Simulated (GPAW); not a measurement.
Consider CaGeO3 (Pm-3m).

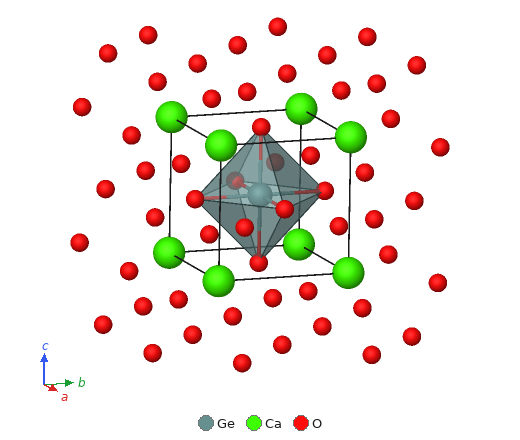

The structure (germanium teal, calcium green, oxygen red). Some periodic images of atoms are drawn too.

```xyz
5
Lattice="3.7832 0.0000 0.0000 0.0000 3.7832 0.0000 0.0000 0.0000 3.7832" Properties=species:S:1:pos:R:3 pbc="T T T"
Ge    1.8916    1.8916    1.8916
Ca    0.0000    0.0000    0.0000
O     0.0000    1.8916    1.8916
O     1.8916    0.0000    1.8916
O     1.8916    1.8916    0.0000
```

Absorber: atom 1, with 6 O at 1.89 Å (octahedral, site symmetry m-3m). Method: GPAW, LDA, excited-electron core hole (neutral cell), 20-atom cell with 6.6 Å between holes, 5×5×5 k points, dipole transitions, Gaussian full width 1.96 eV up to 4 eV, rising linearly to 3.5 eV at 25 eV.

What does the Ge K edge look like?

Main maxima up to 28 eV above the zero (height): 6.6 eV (3.29), 17.0 eV (0.68) and 22.8 eV (0.68). A K edge sees empty p states on the absorber. 

The Ge K spectrum (energy from the lowest empty level; intensity scaled to a mean of 1 over the first 20 eV):

| E (eV) | intensity |
| --- | --- |
| -2.0 | 0.00 |
| -0.5 | 0.02 |
| 1.0 | 0.25 |
| 2.5 | 0.77 |
| 4.0 | 1.11 |
| 5.5 | 2.47 |
| 7.0 | 3.17 |
| 8.5 | 1.67 |
| 10.0 | 0.98 |
| 11.5 | 0.55 |
| 13.0 | 0.22 |
| 14.5 | 0.25 |
| 16.0 | 0.57 |
| 17.5 | 0.66 |
| 19.0 | 0.49 |
| 20.5 | 0.45 |
| 22.0 | 0.63 |
| 23.5 | 0.64 |
| 25.0 | 0.48 |
| 26.5 | 0.42 |
| 28.0 | 0.36 |

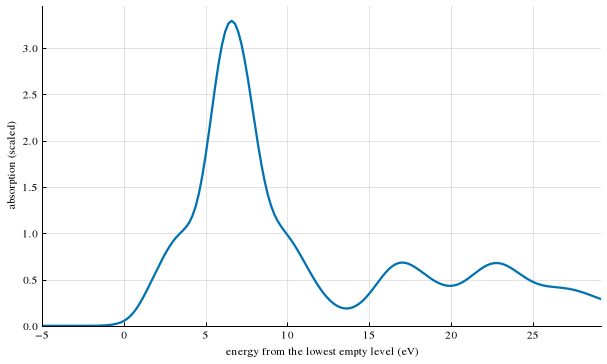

The Ge K edge.

The script folds with a Gaussian, whereas the core hole's own line is a Lorentzian, so the onset is too steep and the first peak too high. The unit cell's mesh shows no gap over 0.35 eV. That is right for a metallic compound; for a small-gap or correlated insulator it would be the fault of the functional or of the assumed magnetic order, and the hole would be screened too well. The structure is a computed Materials Project entry and may be a hypothetical form.

What the underlying runs cost (GPAW, LDA, CaGeO3, cutoff 500 eV), all on 4 MPI ranks of Arm Neoverse V2, shared host:

| run | atoms | k-mesh | spectrum's k-mesh | empty bands | core hole | wall time |
| --- | --- | --- | --- | --- | --- | --- |
| SCF | 5 | 7×7×7 | – | – | – | 4.6 s |
| core-level spectrum | 20 | 5×5×5 | 5×5×5 | 132 | XCH | 3.6 min |

[Banner, clock and machine lines of the logs are left out without a mark of their own.]

[Logs are printed without paths, hosts, clocks, repeated set-up lines and the standing remarks that a program may print on its own settings, such as how far it seeks lower states.]

[Hosts, paths, dates, database ids (printed as entryN), source tags and the programs' standing remarks are cut or masked in the printed files.]

[Lists of maxima count a maximum above −3 eV only where it reaches 4 % of the highest in the window and stands out from its surroundings by 2 % of it (1.5 % where it reaches 55 %); shoulders and weaker maxima are passed over, and of the rest the first, up to two pre-edge ones and the few strongest are named.]
